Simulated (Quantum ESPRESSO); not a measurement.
# Neighbours in KCoF₃, shell by shell

KCoF₃ in the cubic space group Pm3̄m, with a = 4.025 Å. Cell and atoms were relaxed with PBEsol in Quantum ESPRESSO.

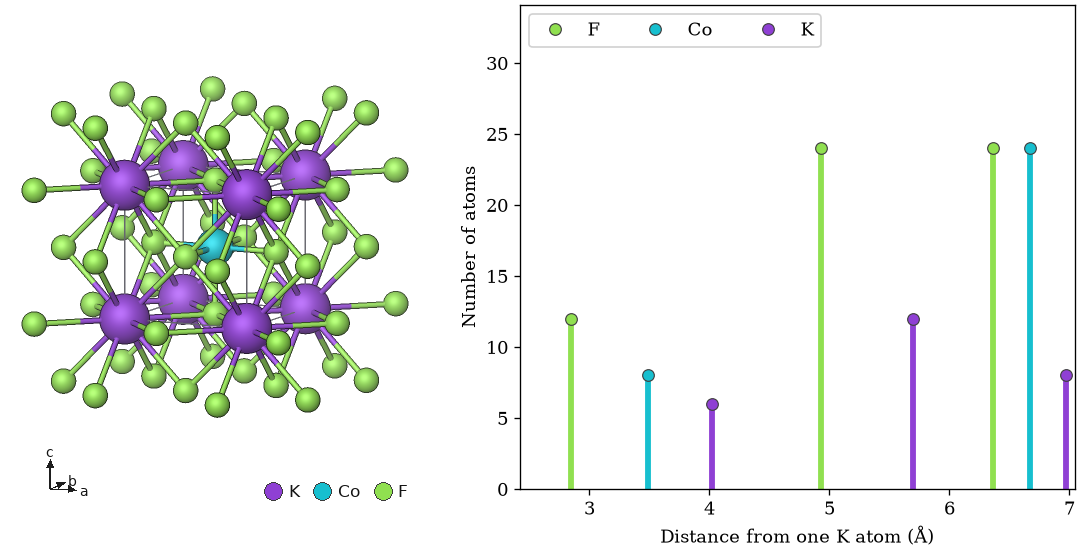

Counting outward from one K, the atoms come in shells: 12 F at 2.85 Å, 8 Co at 3.49 Å, 6 K at 4.03 Å and 24 F at 4.93 Å. These are the distances at which a pair distribution function of the crystal peaks. The nearest other K atoms lie 4.03 Å away, 1.41 times as far as the first shell.

| distance (Å) | element | atoms |
| --- | --- | --- |
| 2.846 | F | 12 |
| 3.486 | Co | 8 |
| 4.025 | K | 6 |
| 4.930 | F | 24 |
| 5.692 | K | 12 |
| 6.364 | F | 24 |
| 6.675 | Co | 24 |
| 6.972 | K | 8 |

Measured cost: 74 s on 4 MPI ranks of Arm Neoverse V2, shared host (Quantum ESPRESSO's pw.x, cell relaxation, PBEsol, spin-polarised, KCoF3, 5 atoms, k-mesh 6×6×6, cutoff 612.3 eV).

[This study's Quantum ESPRESSO runs used version 7.5.]
